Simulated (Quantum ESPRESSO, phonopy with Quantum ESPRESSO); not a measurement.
# Grüneisen parameters and expansion of CdSe (F-43m), part 5 of 6

Aim: how the vibrations of CdSe shift with volume, and the expansion that follows. The starting cell is a computed one from a database.

Quantum ESPRESSO 7.5; DFT LDA, scalar-relativistic, plane waves, GBRV ultrasoft pseudopotentials.

So far. Step 4 (Self-consistent run): On a basis chosen for the relaxed cell the pressure is -0.14 GPa, small enough for phonons. Step 6 (A displaced supercell): At this level the gap is 0.36 eV on the k-mesh of the self-consistent run, which can miss the band edges.

## Step 7: Lattice dynamics at this volume, V/V0 1

This step: DFT LDA, scalar-relativistic, plane waves, GBRV ultrasoft pseudopotentials (phonopy with Quantum ESPRESSO 4.10.0 / 7.5).

Wall time 7.1 min (8 threads of Intel Xeon at 2.70GHz, shared host).

This step gave:

| Item | Value |
| --- | --- |
| point group | -43m |
| highest frequency | 200.2 cm⁻¹ |
| Debye temperature from the second moment | 264 K |
| lowest frequency on the path | 0 cm⁻¹ |
| zero-point energy | 0.04709 eV/cell |
| Γ frequencies | 0, 0, 0, 175.5, 175.5, 175.5 cm⁻¹ (negative: imaginary) |

Phonopy, no LO-TO term. Phonon branches along the path, in cm⁻¹:

| point | branch 1 | branch 2 | branch 3 | branch 4 | branch 5 | branch 6 |
| --- | --- | --- | --- | --- | --- | --- |
| Γ | 0 | 0 | 0 | 176 | 176 | 176 |
| X | 41 | 41 | 144 | 179 | 192 | 192 |
| U | 39 | 70 | 131 | 175 | 189 | 199 |
| jump to K | 39 | 70 | 131 | 175 | 189 | 199 |
| Γ | 0 | 0 | 0 | 176 | 176 | 176 |
| L | 33 | 33 | 126 | 183 | 183 | 192 |
| W | 51 | 71 | 128 | 172 | 196 | 197 |
| X | 41 | 41 | 144 | 179 | 192 | 192 |

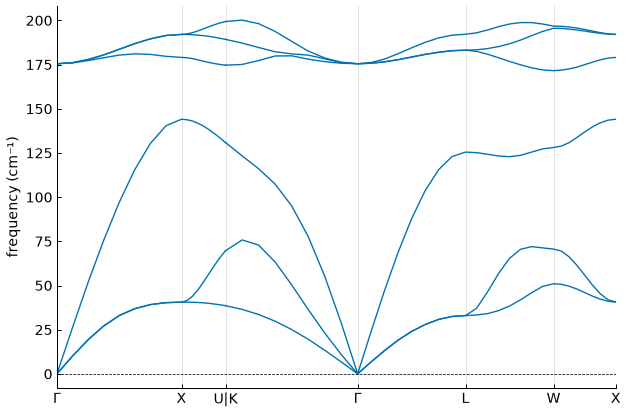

Phonon branches along the path.

Harmonic. Thermo, by row:

| T (K) | F_vib (meV/atom) | S (J/mol-atom/K) | C_V (J/mol-atom/K) |
| --- | --- | --- | --- |
| 0 | 23.55 | 0 | 0 |
| 50 | 21.78 | 8.529 | 10.77 |
| 100 | 14.65 | 18.69 | 18.44 |
| 150 | 2.76 | 26.85 | 21.57 |
| 200 | -12.88 | 33.27 | 22.93 |
| 250 | -31.51 | 38.47 | 23.61 |
| 300 | -52.6 | 42.81 | 24 |
| 350 | -75.77 | 46.53 | 24.25 |
| 400 | -100.7 | 49.78 | 24.41 |
| 450 | -127.3 | 52.66 | 24.52 |
| 500 | -155.3 | 55.24 | 24.59 |
| 550 | -184.5 | 57.59 | 24.65 |
| 600 | -214.9 | 59.74 | 24.7 |
| 650 | -246.4 | 61.72 | 24.73 |
| 700 | -278.9 | 63.55 | 24.76 |
| 750 | -312.2 | 65.26 | 24.78 |
| 800 | -346.5 | 66.86 | 24.8 |
| 850 | -381.5 | 68.36 | 24.82 |
| 900 | -417.3 | 69.78 | 24.83 |
| 950 | -453.8 | 71.13 | 24.84 |
| 1000 | -491 | 72.4 | 24.85 |

The modes has structure finer than the step of the table below, so its rows give means over 10 cm⁻¹, whole bins alone (the curve runs from -10 to 216 cm⁻¹). Peaks (cm⁻¹: height): Cd 36.9: 0.0528, 123.7: 0.0447, 180.6: 0.0487; Se 36.9: 0.0261, 179.1: 0.120.

Phonopy on the run's constants, 17x17x17 mesh, Gaussian sigma 2.0 cm⁻¹. Table of modes by wavenumber; means over each step; values in 1/cm⁻¹/cell:

| wavenumber (cm⁻¹) | Cd | Se |
| --- | --- | --- |
| 0 | 9.7e-5 | 6.8e-5 |
| 10 | 0.00149 | 0.00100 |
| 20 | 0.00675 | 0.00426 |
| 30 | 0.0273 | 0.0150 |
| 40 | 0.0454 | 0.0215 |
| 50 | 0.0199 | 0.00920 |
| 60 | 0.0170 | 0.00799 |
| 70 | 0.0182 | 0.00846 |
| 80 | 0.00328 | 0.00159 |
| 90 | 0.00337 | 0.00152 |
| 100 | 0.00560 | 0.00216 |
| 110 | 0.0108 | 0.00317 |
| 120 | 0.0319 | 0.00541 |
| 130 | 0.0203 | 0.00183 |
| 140 | 0.00505 | 2.3e-4 |
| 150 | 1.0e-4 | 7.0e-7 |
| 160 | 0 | 1.1e-6 |
| 170 | 0.00208 | 0.0168 |
| 180 | 0.0377 | 0.0973 |
| 190 | 0.0307 | 0.0705 |
| 200 | 0.0129 | 0.0320 |
| 210 | 1.4e-5 | 3.3e-5 |

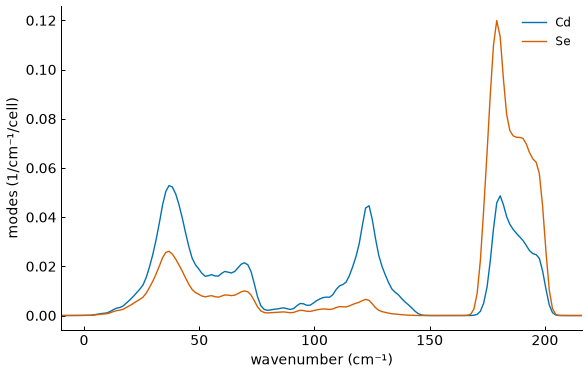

Modes, plotted against wavenumber.

No LO-TO term. The modes at Γ (shares of kinetic energy by element, %):

| mode | frequency (cm⁻¹) | symmetry | Cd % | Se % |
| --- | --- | --- | --- | --- |
| 1 | 0.0 | T2 | 59 | 41 |
| 2 | 0.0 | T2 | 59 | 41 |
| 3 | 0.0 | T2 | 59 | 41 |
| 4 | 175.5 | T2 | 41 | 59 |
| 5 | 175.5 | T2 | 41 | 59 |
| 6 | 175.5 | T2 | 41 | 59 |

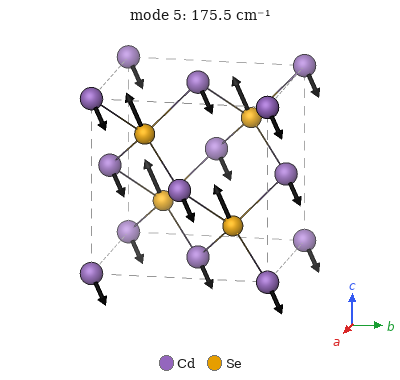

Displacement patterns of mode 5 at Γ; arrows are exaggerated. Bonds to atoms that aren't drawn are left out. Some periodic images of atoms are drawn too.

No mode is imaginary beyond numerical noise along the path.

The time given is that of the 2 pw.x runs on displaced cells behind this step.

## Step 8: Ground state at this cell, V/V0 1.015

A tight ground state at this cell gives the energy of this member; its pressure is the stress at this cutoff, which can carry an offset from the finite basis.

This step: DFT LDA, scalar-relativistic, plane waves, GBRV ultrasoft pseudopotentials (Quantum ESPRESSO 7.5).

System of this step: CdSe. It takes space group F-43m (No. 216, cubic). The conventional cell has a = 6.045 Å, b = 6.045 Å, c = 6.045 Å, α = 90.00°, β = 90.00°, γ = 90.00°. Nearest to Cd lie 4 Se at 2.62 Å. Nearest to Se lie 4 Cd at 2.62 Å. Farther neighbours and most contacts between anions are not listed.

The input, scf.in:

```
&control
   calculation = 'scf'
   prefix = 'x'
   outdir = './tmp'
   pseudo_dir = './pseudo'
   tprnfor = .true.
   tstress = .true.
/
&system
   ibrav = 0
   nat = 2
   ntyp = 2
   ecutwfc = 40.0
   ecutrho = 240.0
   occupations = 'smearing'
   smearing = 'gaussian'
   degauss = 0.002
/
&electrons
   conv_thr = 1.0d-12
   mixing_beta = 0.7
   electron_maxstep = 100
/
ATOMIC_SPECIES
 Cd    112.4140  Cd.upf
 Se     78.9710  Se.upf
CELL_PARAMETERS angstrom
     0.000000000    3.022474442    3.022474442
     3.022474442    0.000000000    3.022474442
     3.022474442    3.022474442    0.000000000
ATOMIC_POSITIONS crystal
 Cd     0.000000000   0.000000000   0.000000000
 Se     0.750000000   0.750000000   0.750000000
K_POINTS automatic
 10 10 10 0 0 0
```

Command:

```console
$ OMP_NUM_THREADS=1 mpirun -n 8 pw.x -nk 8 -in scf.in > scf.out
```

The log of the run:

```text
[banner, memory and clock lines left out]
Program PWSCF v.7.5

     Message from routine setup:
     using ibrav=0 with symmetry is DISCOURAGED, use correct ibrav instead

     G-vector sticks info

     bravais-lattice index     =            0
     lattice parameter (alat)  =       8.0775  a.u.
     unit-cell volume          =     372.6615 (a.u.)^3
     number of atoms/cell      =            2
     number of atomic types    =            2
[...]
Computing stress (Cartesian axis) and pressure

     negative rho (up, down):  2.201E-02 0.000E+00
          total   stress  (Ry/bohr**3)                   (kbar)     P=       -9.74
  -0.00006620   0.00000000  -0.00000000           -9.74        0.00       -0.00
   0.00000000  -0.00006620  -0.00000000            0.00       -9.74       -0.00
  -0.00000000  -0.00000000  -0.00006620           -0.00       -0.00       -9.74

     XML data file, charge density, pseudopotentials, collected wavefunctions
[key lines of the parts left out:]
!    total energy              =    -157.78636002 Ry
the Fermi energy is     5.3527 ev
convergence has been achieved in  14 iterations
```

Wall time 6.8 s (8 MPI ranks).

At this level the gap is 0.34 eV on the k-mesh of the self-consistent run, which can miss the band edges.

## Step 9: A displaced supercell

One atom (for the harmonic constants) or a pair of atoms (for the cubic ones) is moved by a few hundredths of an ångström; the forces on all atoms give a column of force constants. The threshold is tight because the forces are small.

System of this step: CdSe. It takes space group Cm (No. 8, monoclinic). Conventional cell: a = 14.807 Å, b = 8.549 Å, c = 8.549 Å, α = 90.00°, β = 125.26°, γ = 90.00°. Nearest to Cd lie 4 Se at 2.60 to 2.63 Å. Cd has 4 Se at 2.62 Å nearest. Cd has 4 Se at 2.62 Å nearest. Farther neighbours and most contacts between anions are not listed.

The input, disp-00001.in:

```
&control
   calculation = 'scf'
   prefix = 'x'
   outdir = './tmp'
   pseudo_dir = './pseudo'
   tprnfor = .true.
   disk_io = 'none'
/
&system
   ibrav = 0
   nat = 16
   ntyp = 2
   ecutwfc = 40.0
   ecutrho = 240.0
   occupations = 'smearing'
   smearing = 'gaussian'
   degauss = 0.002
/
&electrons
   conv_thr = 1.0d-11
   mixing_beta = 0.7
   electron_maxstep = 100
/
ATOMIC_SPECIES
 Cd    112.4140  Cd.upf
 Se     78.9710  Se.upf
CELL_PARAMETERS angstrom
     0.000000000    6.044948884    6.044948884
     6.044948884    0.000000000    6.044948884
     6.044948884    6.044948884    0.000000000
ATOMIC_POSITIONS crystal
 Cd     0.002339496   0.000000000   0.000000000
 Cd     0.500000000   0.000000000   0.000000000
 Cd     0.000000000   0.500000000   0.000000000
 Cd     0.500000000   0.500000000   0.000000000
 Cd     0.000000000   0.000000000   0.500000000
 Cd     0.500000000   0.000000000   0.500000000
 Cd     0.000000000   0.500000000   0.500000000
 Cd     0.500000000   0.500000000   0.500000000
 Se     0.375000000   0.375000000   0.375000000
 Se     0.875000000   0.375000000   0.375000000
 Se     0.375000000   0.875000000   0.375000000
 Se     0.875000000   0.875000000   0.375000000
 Se     0.375000000   0.375000000   0.875000000
 Se     0.875000000   0.375000000   0.875000000
 Se     0.375000000   0.875000000   0.875000000
 Se     0.875000000   0.875000000   0.875000000
K_POINTS automatic
 4 4 4 0 0 0
```

Command:

```console
$ OMP_NUM_THREADS=1 mpirun -n 4 pw.x -nk 4 -in disp-00001.in > disp-00001.out
```

The log of the run:

```text
[banner, memory and clock lines left out]
Program PWSCF v.7.5

     Message from routine setup:
     using ibrav=0 with symmetry is DISCOURAGED, use correct ibrav instead

     G-vector sticks info

     bravais-lattice index     =            0
     lattice parameter (alat)  =      16.1550  a.u.
     unit-cell volume          =    2981.2919 (a.u.)^3
     number of atoms/cell      =           16
     number of atomic types    =            2
[...]
atom    2 type  1   force =    -0.00000288    0.00047461    0.00047461
     atom    3 type  1   force =     0.00024867   -0.00028732    0.00022558
[...]
atom   15 type  2   force =    -0.00144997    0.00143633    0.00143633
     atom   16 type  2   force =     0.00132274    0.00133349    0.00133349

     Total force =     0.005684     Total SCF correction =     0.000005
     Message from routine punch:
     Nothing written, as per user request (disk_io='none')
[key lines of the parts left out:]
!    total energy              =   -1262.29028310 Ry
the Fermi energy is     5.4185 ev
convergence has been achieved in  14 iterations
```

It took 7.4 min on 4 MPI ranks.

## Step 10: Phonons, V/V0 1.015

This step: DFT LDA, scalar-relativistic, plane waves, GBRV ultrasoft pseudopotentials (phonopy with Quantum ESPRESSO 4.10.0 / 7.5).

Wall time 7.8 min (8 threads); 60 min of CPU time.

No mode is imaginary beyond numerical noise along the path. The highest zone-centre mode (no LO–TO term) moved by -2.7 % for a volume change of +1.5 %.

The time given is that of the 2 pw.x runs on displaced cells behind this step.

## Step 11: Ground state at this cell, V/V0 0.985

A tight ground state at this cell gives the energy of this member; its pressure is the stress at this cutoff, which can carry an offset from the finite basis.

This step: DFT LDA, scalar-relativistic, plane waves, GBRV ultrasoft pseudopotentials (Quantum ESPRESSO 7.5).

System of this step: CdSe. It takes space group F-43m (No. 216, cubic). Conventional cell: a = 5.985 Å, b = 5.985 Å, c = 5.985 Å, α = 90.00°, β = 90.00°, γ = 90.00°. Cd has 4 Se at 2.59 Å nearest. Nearest to Se lie 4 Cd at 2.59 Å. Farther neighbours and most contacts between anions are not listed.

scf.in, as its differences from that of step 8:

```diff
@@ -27,5 +27,5 @@
 CELL_PARAMETERS angstrom
-     0.000000000    3.022474442    3.022474442
-     3.022474442    0.000000000    3.022474442
-     3.022474442    3.022474442    0.000000000
+     0.000000000    2.992398074    2.992398074
+     2.992398074    0.000000000    2.992398074
+     2.992398074    2.992398074    0.000000000
 ATOMIC_POSITIONS crystal
```

Command:

```console
$ OMP_NUM_THREADS=1 mpirun -n 8 pw.x -nk 8 -in scf.in > scf.out
```

The log of the run:

```text
[banner, memory and clock lines left out]
Program PWSCF v.7.5

     Message from routine setup:
     using ibrav=0 with symmetry is DISCOURAGED, use correct ibrav instead

     G-vector sticks info

     bravais-lattice index     =            0
     lattice parameter (alat)  =       7.9971  a.u.
     unit-cell volume          =     361.6469 (a.u.)^3
     number of atoms/cell      =            2
     number of atomic types    =            2
[...]
Computing stress (Cartesian axis) and pressure

     negative rho (up, down):  2.182E-02 0.000E+00
          total   stress  (Ry/bohr**3)                   (kbar)     P=        7.70
   0.00005237  -0.00000000   0.00000000            7.70       -0.00        0.00
  -0.00000000   0.00005237   0.00000000           -0.00        7.70        0.00
   0.00000000   0.00000000   0.00005237            0.00        0.00        7.70

     XML data file, charge density, pseudopotentials, collected wavefunctions
[key lines of the parts left out:]
!    total energy              =    -157.78627991 Ry
the Fermi energy is     5.7613 ev
convergence has been achieved in  13 iterations
```

Wall time 6 s (8 MPI ranks); 46 s of CPU time.

The run ends at a pressure of 0.77 GPa.

## Step 12: Forces on a displaced cell

One atom (for the harmonic constants) or a pair of atoms (for the cubic ones) is moved by a few hundredths of an ångström; the forces on all atoms give a column of force constants. The threshold is tight because the forces are small.

System of this step: CdSe. Symmetry: Cm, No. 8, monoclinic system. The conventional cell has a = 14.660 Å, b = 8.464 Å, c = 8.464 Å, α = 90.00°, β = 125.26°, γ = 90.00°. Cd has 4 Se at 2.58 to 2.61 Å nearest. Nearest to Cd lie 4 Se at 2.59 Å. Cd has 4 Se at 2.59 Å nearest. Nearest to Cd lie 4 Se at 2.59 Å. Farther neighbours and most contacts between anions are not listed.

disp-00001.in, as its differences from that of step 9:

```diff
@@ -27,7 +27,7 @@
 CELL_PARAMETERS angstrom
-     0.000000000    6.044948884    6.044948884
-     6.044948884    0.000000000    6.044948884
-     6.044948884    6.044948884    0.000000000
+     0.000000000    5.984796148    5.984796148
+     5.984796148    0.000000000    5.984796148
+     5.984796148    5.984796148    0.000000000
 ATOMIC_POSITIONS crystal
- Cd     0.002339496   0.000000000   0.000000000
+ Cd     0.002363010   0.000000000   0.000000000
  Cd     0.500000000   0.000000000   0.000000000
```

Command:

```console
$ OMP_NUM_THREADS=1 mpirun -n 4 pw.x -nk 4 -in disp-00001.in > disp-00001.out
```

The log of the run:

```text
[banner, memory and clock lines left out]
Program PWSCF v.7.5

     Message from routine setup:
     using ibrav=0 with symmetry is DISCOURAGED, use correct ibrav instead

     G-vector sticks info

     bravais-lattice index     =            0
     lattice parameter (alat)  =      15.9942  a.u.
     unit-cell volume          =    2893.1749 (a.u.)^3
     number of atoms/cell      =           16
     number of atomic types    =            2
[...]
atom    2 type  1   force =    -0.00000301    0.00048406    0.00048406
     atom    3 type  1   force =     0.00025304   -0.00028289    0.00023084
[...]
atom   15 type  2   force =    -0.00168679    0.00163512    0.00163512
     atom   16 type  2   force =     0.00154513    0.00152261    0.00152261

     Total force =     0.006367     Total SCF correction =     0.000004
     Message from routine punch:
     Nothing written, as per user request (disk_io='none')
[key lines of the parts left out:]
!    total energy              =   -1262.28965618 Ry
the Fermi energy is     5.8198 ev
convergence has been achieved in  14 iterations
```

The job ended after 6.7 min (4 MPI ranks; 27 min of CPU time).

## Step 13: Lattice dynamics at this volume, V/V0 0.985

This step: DFT LDA, scalar-relativistic, plane waves, GBRV ultrasoft pseudopotentials (phonopy with Quantum ESPRESSO 4.10.0 / 7.5).

Run time: 7.2 min. Hardware: 8 threads; 56 min of CPU time.

Phonopy, no LO-TO term. The phonon branches at the labelled points (cm⁻¹):

| point | branch 1 | branch 2 | branch 3 | branch 4 | branch 5 | branch 6 |
| --- | --- | --- | --- | --- | --- | --- |
| Γ | 0 | 0 | 0 | 180 | 180 | 180 |
| X | 38 | 38 | 147 | 183 | 198 | 198 |
| U | 36 | 68 | 134 | 179 | 195 | 205 |
| jump to K | 36 | 68 | 134 | 179 | 195 | 205 |
| Γ | 0 | 0 | 0 | 180 | 180 | 180 |
| L | 31 | 31 | 127 | 188 | 188 | 197 |
| W | 49 | 69 | 131 | 176 | 201 | 202 |
| X | 38 | 38 | 147 | 183 | 198 | 198 |

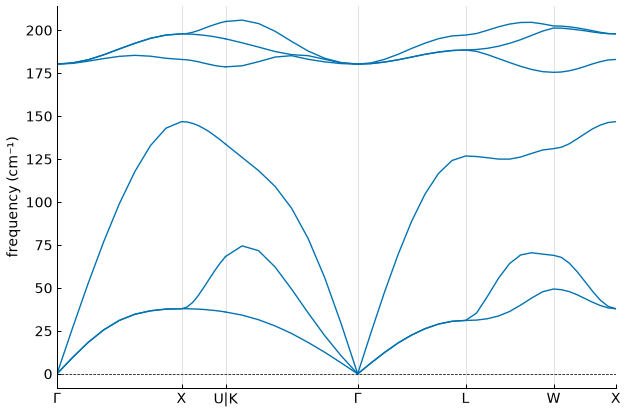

Phonon branches along the path.

No mode is imaginary beyond numerical noise along the path. The highest zone-centre mode (no LO–TO term) moved by +2.7 % for a volume change of -1.5 %.

The time given is that of the 2 pw.x runs on displaced cells behind this step.

## Step 14: Ground state at this cell, V/V0 1.03

A tight ground state at this cell gives the energy of this member; its pressure is the stress at this cutoff, which can carry an offset from the finite basis.

This step: DFT LDA, scalar-relativistic, plane waves, GBRV ultrasoft pseudopotentials (Quantum ESPRESSO 7.5).

System of this step: CdSe. It takes space group F-43m (No. 216, cubic). Conventional cell: a = 6.075 Å, b = 6.075 Å, c = 6.075 Å, α = 90.00°, β = 90.00°, γ = 90.00°. Nearest to Cd lie 4 Se at 2.63 Å. Se has 4 Cd at 2.63 Å nearest. Farther neighbours and most contacts between anions are not listed.

scf.in, as its differences from that of step 11:

```diff
@@ -27,5 +27,5 @@
 CELL_PARAMETERS angstrom
-     0.000000000    2.992398074    2.992398074
-     2.992398074    0.000000000    2.992398074
-     2.992398074    2.992398074    0.000000000
+     0.000000000    3.037290730    3.037290730
+     3.037290730    0.000000000    3.037290730
+     3.037290730    3.037290730    0.000000000
 ATOMIC_POSITIONS crystal
```

Command:

```console
$ OMP_NUM_THREADS=1 mpirun -n 8 pw.x -nk 8 -in scf.in > scf.out
```

The log of the run:

```text
[banner, memory and clock lines left out]
Program PWSCF v.7.5

     Message from routine setup:
     using ibrav=0 with symmetry is DISCOURAGED, use correct ibrav instead

     G-vector sticks info

     bravais-lattice index     =            0
     lattice parameter (alat)  =       8.1171  a.u.
     unit-cell volume          =     378.1688 (a.u.)^3
     number of atoms/cell      =            2
     number of atomic types    =            2
[...]
Computing stress (Cartesian axis) and pressure

     negative rho (up, down):  2.099E-02 0.000E+00
          total   stress  (Ry/bohr**3)                   (kbar)     P=      -17.41
  -0.00011835   0.00000000  -0.00000000          -17.41        0.00       -0.00
   0.00000000  -0.00011835  -0.00000000            0.00      -17.41       -0.00
  -0.00000000  -0.00000000  -0.00011835           -0.00       -0.00      -17.41

     XML data file, charge density, pseudopotentials, collected wavefunctions
[key lines of the parts left out:]
!    total energy              =    -157.78594141 Ry
the Fermi energy is     5.2476 ev
convergence has been achieved in  14 iterations
```

Wall time 6.5 s (8 MPI ranks); 49 s of CPU time.

The run ends at a pressure of -1.74 GPa.

## Step 15: A displaced supercell

One atom (for the harmonic constants) or a pair of atoms (for the cubic ones) is moved by a few hundredths of an ångström; the forces on all atoms give a column of force constants. The threshold is tight because the forces are small.

System of this step: CdSe. The structure is monoclinic, space group Cm (No. 8). Conventional cell: a = 14.880 Å, b = 8.591 Å, c = 8.591 Å, α = 90.00°, β = 125.26°, γ = 90.00°. Cd has 4 Se at 2.61 to 2.65 Å nearest. Cd has 4 Se at 2.63 Å nearest. Nearest to Cd lie 4 Se at 2.63 Å. Cd has 4 Se at 2.63 Å nearest. Farther neighbours and most contacts between anions are not listed.

disp-00001.in, as its differences from that of step 12:

```diff
@@ -27,7 +27,7 @@
 CELL_PARAMETERS angstrom
-     0.000000000    5.984796148    5.984796148
-     5.984796148    0.000000000    5.984796148
-     5.984796148    5.984796148    0.000000000
+     0.000000000    6.074581460    6.074581460
+     6.074581460    0.000000000    6.074581460
+     6.074581460    6.074581460    0.000000000
 ATOMIC_POSITIONS crystal
- Cd     0.002363010   0.000000000   0.000000000
+ Cd     0.002328084   0.000000000   0.000000000
  Cd     0.500000000   0.000000000   0.000000000
```

Command:

```console
$ OMP_NUM_THREADS=1 mpirun -n 4 pw.x -nk 4 -in disp-00001.in > disp-00001.out
```

The log of the run:

```text
[banner, memory and clock lines left out]
Program PWSCF v.7.5

     Message from routine setup:
     using ibrav=0 with symmetry is DISCOURAGED, use correct ibrav instead

     G-vector sticks info

     bravais-lattice index     =            0
     lattice parameter (alat)  =      16.2342  a.u.
     unit-cell volume          =    3025.3504 (a.u.)^3
     number of atoms/cell      =           16
     number of atomic types    =            2
[...]
atom    2 type  1   force =    -0.00000316    0.00047103    0.00047103
     atom    3 type  1   force =     0.00024699   -0.00028946    0.00022354
[...]
atom   15 type  2   force =    -0.00134176    0.00134535    0.00134535
     atom   16 type  2   force =     0.00122103    0.00124680    0.00124680

     Total force =     0.005376     Total SCF correction =     0.000004
     Message from routine punch:
     Nothing written, as per user request (disk_io='none')
[key lines of the parts left out:]
!    total energy              =   -1262.28690740 Ry
the Fermi energy is     5.1891 ev
convergence has been achieved in  14 iterations
```

It took 7.1 min on 4 MPI ranks; 29 min of CPU time.

## Step 16: Lattice dynamics at this volume, V/V0 1.03

This step: DFT LDA, scalar-relativistic, plane waves, GBRV ultrasoft pseudopotentials (phonopy with Quantum ESPRESSO 4.10.0 / 7.5).

Run time: 7.5 min. Hardware: 8 threads.

No mode is imaginary beyond numerical noise along the path. The highest zone-centre mode (no LO–TO term) moved by -5.2 % for a volume change of +3.0 %.

The time given is that of the 2 pw.x runs on displaced cells behind this step.

[end of part 5 of 6]

[Logs are printed without paths, hosts, clocks, repeated set-up lines and the standing remarks that a program may print on its own settings, such as how far it seeks lower states.]

[Hosts, paths, dates, database ids (printed as entryN), source tags and the programs' standing remarks are cut or masked in the printed files.]

[A step with changed settings may run another functional than the one named; its input shows which.]

[Of the runs on displaced cells, only some may be shown.]
